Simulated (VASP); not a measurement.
# Vibrational modes of MoTe₂

MoTe₂ (space group P6₃/mmc, No. 194); a = 3.555 Å and c = 15.157 Å. The arrows show how the atoms move in three of the vibrations at the zone centre; half a period later all arrows turn round. Modes computed with PBE in VASP (8 × 8 × 2 k-points), at the computed lattice constants.

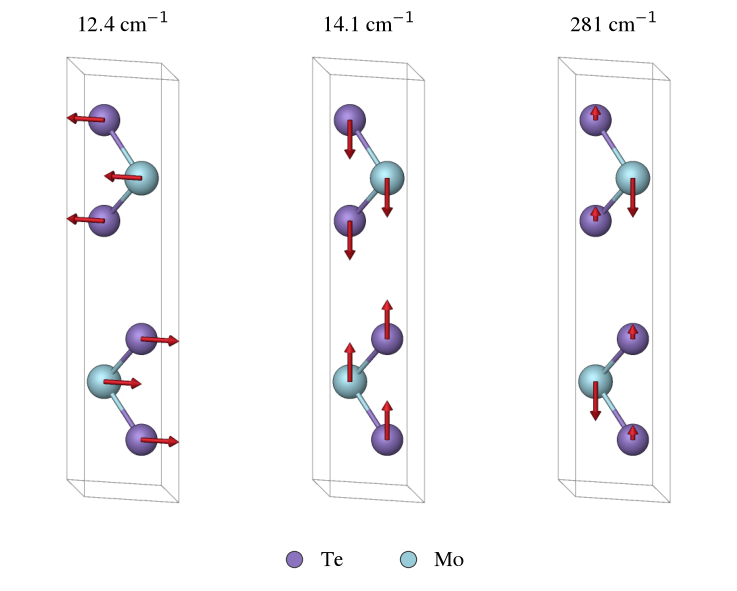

- The mode at 12.4 cm⁻¹ is twofold, so the motion can also point elsewhere; in it Te has 73 % of the kinetic energy.
- The mode at 14.1 cm⁻¹: Te has 73 % of the kinetic energy.
- The mode at 281 cm⁻¹: Mo has 73 % of the kinetic energy.

Its layers are held together partly by dispersion forces, which PBE leaves out, so spacings and soft modes between them are uncertain.

Measured cost: 3.6 min on 8 MPI ranks of Intel Xeon 6975P-C (Granite Rapids), shared host (VASP, finite displacements, PBE, Te2Mo, 6 atoms, k-mesh 8×8×2, cutoff 450 eV).
